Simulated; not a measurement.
# The substitutional impurity Au_C in C (Fd-3m) at charge −1, part 2 of 2

How does the lattice of C (Fd-3m) respond to Au_C at charge −1, and which states lie at the filling edge? The model is a cell of 128 host atoms with 1 C taken out and 1 Au put in.

Plane-wave PAW DFT, PBEsol; relaxation and single points of a defect supercell at fixed charge in a uniform background.

So far: Set-up; Relaxation, PBEsol.

### 3. Single point on the relaxed structure

Level of this step: plane-wave PAW DFT, PBEsol; single point of a charged defect supercell on the structure relaxed with PBEsol; PAW set soft_1.

The relaxed structure is kept and the sampling changed to a 2×2×2 shifted mesh. This run also reports how far each state near the gap is spread.

The sampling is now a 2×2×2 shifted mesh.

Contents of qm1.point/input.yaml:

```yaml
crystal:
  checkpoint: "../qm1.relax.run"
  host: checkpoint
total_charge: -1
basis:
  ecutwfc: 420
  xc_grid: 2
hamiltonian:
  xc: pbesol
  pseudopotentials: { kind: paw, paw: { folder: soft_1 }, xc_functional: pbe }
kpoints:
  mp_grid: { grid: [2, 2, 2], shift: [0.5, 0.5, 0.5] }
scf:
  occupations: { method: fermi_dirac, width: 0.01 }
  max_iter: 80
output:
  forces: true
  eigenvalues: true
  charged_corrections:
    epsilon: 5.87
    static_epsilon: 5.87
    defect_position: [0.5, 0.5, 0.5]
  eigenstates: { localisation: true }
  populations: true
  band_densities: [{ bands: [v1, v1] }, { bands: [c1, c1] }]
  write_density: true
  write_potential: true
  volumetric_format: npy
checkpoint:
  read: "../qm1.relax.run"
  write: "../qm1.point.run"
  compress: false
  write_wavefunctions: false
  write_every: 100000
```

Command:

```bash
dft run input.yaml --threads 4 --pin off --max-ram 7536MiB --backend cpu --events-out ev --progress --plain --runs-dir out
```

Numbers of over 12 decimals in the logs are rounded to 6 here.

What it wrote:

```text
[...]
crystal.checkpoint: the structure is that of <dir>, a `relax` run, at its step 11: its result, under pbesol at a charge of -1 e; 128 atoms read, 0 with a starting moment; crystal.structure_sha256 for this input is
[...]
Crystal: 128 atoms, lattice volume = 718.100 Å³
Basis set: ecut = 420 eV, 14163 PW (Γ), exchange–correlation on 144×144×144 points (8 copies of the dense FFT grid, shifted against one another)
Bands: 392, of which v1, the nominal top of the filled ones, is band 264 counted from 1 (263 counted from 0)
Symmetry: 1 space group operations
[...]
k-points: 4 of 8 (time reversal used)
[...]
iter 1 solved again at ethr=4.86e-5 eV; its pass at ethr=3.10e-3 eV (dr2=2.56e-1 eV) is discarded
[...]
SCF iter   7: F=-44303.999381 eV  HF=-44303.999381 eV  |F-HF|=2.86e-8  |Δ(HF+E_count)|=   9.26e-8  Δρ=1.99e-6  dr2=3.95e-8  ethr=1.89e-11  ⟨swp⟩=14.8  Hψ=11133  notcnv=0
SCF 1 converged in 7 iterations: F = -44303.999381 eV  dr2 = 3.95e-8
[...]
SCF converged after 7 iterations
Free energy (F): -44303.999381 eV
[...]
Internal energy: -44303.994864 eV  (E = F + TS)
E sigma→0 (E₀):  -44303.997123 eV
Entropy (-TS):   -0.004517 eV (-0.035 meV/atom)
Fermi energy:    16.639080 eV
[...]
--- Forces (eV/Å), atoms counted from 1 ---
  atom   1  C      0.03612010     0.03305274     0.03570065
  atom   2  C     -0.04968283    -0.01088026    -0.04943187
  [... 50 atoms left out ...]
  atom  53  C     -0.02497842     0.02408976    -0.00940288
  atom  54  C      0.10036446     0.00391601     0.31169786
  [... 6 atoms left out ...]
  atom  61  C      0.02053781     0.01189902    -0.11546550
  [... 16 atoms left out ...]
  atom  78  C      0.09850109     0.40093896     0.10393204
  atom  79  C     -0.14917180     0.06124202     0.04925695
  [... 4 atoms left out ...]
  atom  84  C      0.31064803     0.00837597     0.09759668
  atom  85  Au    -0.13890200    -0.13346446    -0.14424398
  atom  86  C     -0.10006446    -0.13330591    -0.10182894
  [... 4 atoms left out ...]
  atom  91  C     -0.11225874     0.01134090     0.02039519
  [... 17 atoms left out ...]
  atom 109  C      0.04948792     0.06090355    -0.15237313
  [... 19 atoms left out ...]
  max |Σ_I F_I| component: 2.31e-5 eV/Å
--- Charged-cell corrections in eV (Makov–Payne, q = -1.000 e, ε = 5.870) ---
[...]
E_corr1          = +0.395605  (monopole, q²α_M/2εL)
[...]
--- Band table (eV) ---
[...]
[... further k-points left out ...]
--- Löwdin populations: 128 sites ---
  site symbol       q [e]
     0      C      3.9924
     1      C      3.9928
  [... 50 atoms left out ...]
    52      C      4.0000
    53      C      4.2693
  [... 6 atoms left out ...]
    60      C      4.0051
  [... 16 atoms left out ...]
    77      C      4.2518
    78      C      4.0062
  [... 4 atoms left out ...]
    83      C      4.2697
    84     Au     17.8079
    85      C      4.2969
  [... 4 atoms left out ...]
    90      C      4.0051
  [... 17 atoms left out ...]
   108      C      4.0063
  [... 19 atoms left out ...]
  spilling = 0.003688 (of n_electrons = 528.000000)
--- Band densities, each state counted as filled ---
  window                                       electrons  max residual (eV)  cut levels
  bands: [v1, v1]                               2.000000             1.6e-9           0
  bands: [c1, c1]                               2.000000             4.9e-4           0
```

It took 58 s on 4 threads of Intel Xeon Platinum 8488C (Sapphire Rapids), shared host; peak memory 5 GiB; 3.6 min of CPU time.

Under PBEsol at a 2×2×2 shifted mesh the largest force component on this structure is 0.40 eV/Å, so it isn't at rest in these settings.

From eigenstates.tsv, first k-point; energies on the run's zero. The participation number counts the atoms that a state is spread over, of 128; bands count from 0.

```
spin  band  energy (eV)  occupation  participation  largest share on  share
both   258       12.680        2.00          108.9              Au85   0.02
both   259       13.079        2.00          124.0              Au85   0.01
both   260       13.537        2.00          121.7               C52   0.01
both   261       13.556        2.00          121.1               C62   0.01
both   262       16.357        2.00            8.7               C86   0.23
both   263       16.623        1.67            9.0              Au85   0.21
both   264       16.940        0.00           11.6              Au85   0.20
both   265       18.383        0.00          116.9               C77   0.01
both   266       18.443        0.00          113.9               C52   0.01
both   267       18.470        0.00          115.4               C43   0.02
both   268       18.523        0.00          111.1               C95   0.02
```

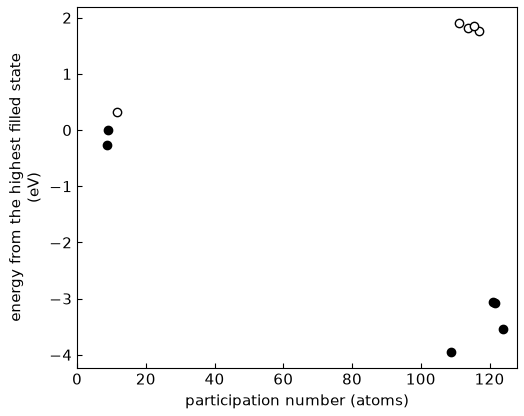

States next to the filling edge at the first k-point: energy against spread. Filled marks are occupied, open marks empty.

Löwdin populations of the atoms near the centre, and their excess over far atoms of the same element, which can also hold differences between inequivalent host sites (the log counts sites from 0):

```
atom  distance from the centre (Å)  electrons  excess
Au85                          0.03     17.808       -
 C78                          1.88      4.252   0.259
 C54                          1.88      4.269   0.276
 C84                          1.89      4.270   0.277
 C86                          1.92      4.297   0.304
 C61                          2.54      4.005   0.012
 C91                          2.54      4.005   0.012
 C79                          2.55      4.006   0.013
```

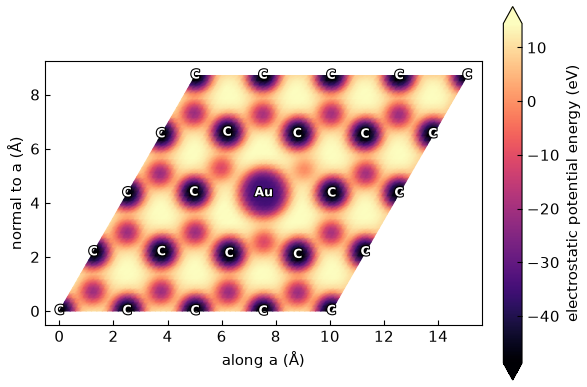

Electrostatic potential energy in the ac plane at fractional y = 0.500, through the centre, with atoms of C and Au within 0.45 Å of it. With pseudopotentials it is smooth inside the atoms' cores, unlike the true potential.

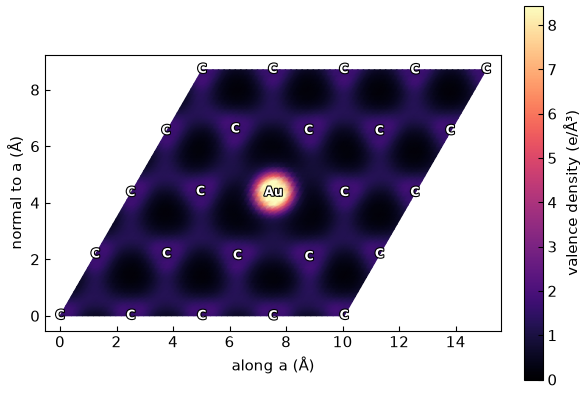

Valence density in the ac plane at fractional y = 0.500, through the centre, with atoms of C and Au within 0.45 Å of it. It is the smooth field of the valence electrons, not physical close to the nuclei.

From the caveats of place-levels on the PBEsol run of this state at a 2×2×2 shifted mesh, each cut to its opening words:

- charge −1: its alignment with the host at atomic sites is doubtful: the mean over the far sites moves by +0.0675 eV from their farther parts to their nearer, more than [...]

### 4. Outcome

- charge: −1
- total moment: none, the run has no spin polarisation
- energy gained in the first finished relaxation of this state as set up: 31.56 eV, from the randomly displaced start
- largest displacement from the ideal sites: 0.38 Å
- neighbours of Au85: C 1.89, C 1.89, C 1.90, C 1.90, C 2.54, C 2.54, C 2.55, C 2.55, C 2.55, C 2.55, C 2.58, C 2.58, C 2.59 Å
- correction by place-levels, image charge and alignment (PBEsol): -0.08 eV
- move of Au85 off its site: 0.03 Å
- states at the filling edge: filled in part

What this shows: At charge −1 the cell relaxes by 31.56 eV from its start (a figure that depends in part on that start) in its first finished relaxation; after the last one (PBEsol) atoms stand up to 0.38 Å from the ideal sites. place-levels (PBEsol) holds charge −1 at 0 μB (lowest) and 2 μB (0.02 eV over the lowest), and puts (0/−1) at 2.71 eV above the valence top, with a gap of 4.02 eV. The energy fell by 31.562 eV from the randomly displaced start; against the sites as typed, C86 ends farthest off, by 0.38 Å, once the mean shift is taken out. Against a neutral run at the same places, place-levels reads the difference in charge as narrow (1.25 Å where it is widest against the cell, wide from 1.42 Å); the carrier so read can be that of either run. Under PBEsol at a 2×2×2 shifted mesh, some levels at the filling edge are filled in part, under a smearing of 0.01 eV. Keep in mind: PBEsol makes the gap too small and tends to spread out bound carriers; spin–orbit coupling, which can matter with heavy atoms, is left out; force components of up to 0.40 eV/Å remain in a run at the final settings.

[Logs are printed without paths, hosts, clocks, repeated set-up lines and the standing remarks that a program may print on its own settings, such as how far it seeks lower states.]

[Hosts, paths, dates, database ids (printed as entryN), source tags and the programs' standing remarks are cut or masked in the printed files.]

[A defect's name tells the site on which it was built; relaxed atoms can leave that site.]

[For some hosts the program warned that the k-mesh of the response run may be too coarse for force constants and the static dielectric constant; such warnings are not shown here.]
